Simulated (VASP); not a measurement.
# Electronic density of states of ZnS

Sphalerite (ZnS), cubic, space group F4̄3m (No. 216), a = 5.401 Å. Computed with optB86b-vdW in VASP (11 × 11 × 11 k-points). The cell was relaxed with optB86b-vdW. Zero is the top of the valence band.

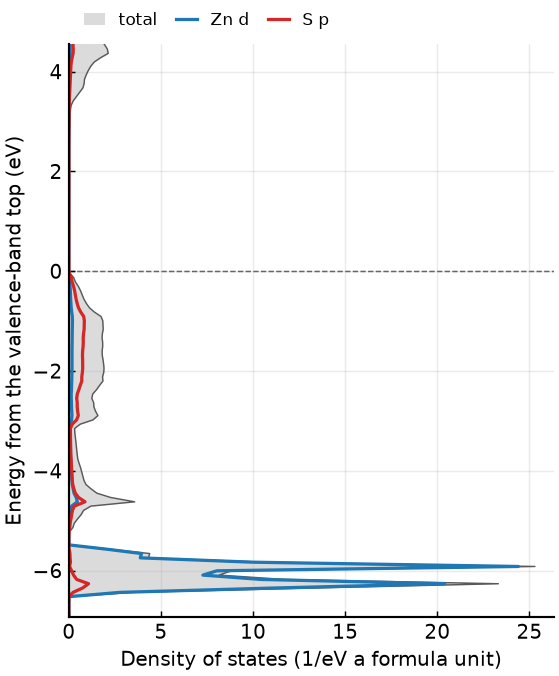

On the mesh of the run the filled and the empty states are 2.06 eV apart. From about −5.1 eV up to zero the filled states follow one another without a break and hold 6 electrons a formula unit; taken together they are mainly S p (about 35 %). Below them, between −6.4 and −5.6 eV, lie states for 10 electrons: almost all Zn d. optB86b-vdW puts such filled d levels too high, by one to three eV. The run's other 2 electrons a formula unit lie deeper. optB86b-vdW as a rule gives too small a gap, so the measured one is probably larger. Just above the gap the states are so sparse that the curve seems empty up to about 3.4 eV. The curves by orbital and the shares of the total count only what lies inside spheres round the atoms; the rest lies between them.

Run time: 28 s on 2 MPI ranks of AMD EPYC 9R45 (Zen 5), shared host (VASP, SCF and DOS, optB86b-vdW, ZnS, 2 atoms, k-mesh 11×11×11, cutoff 400 eV).
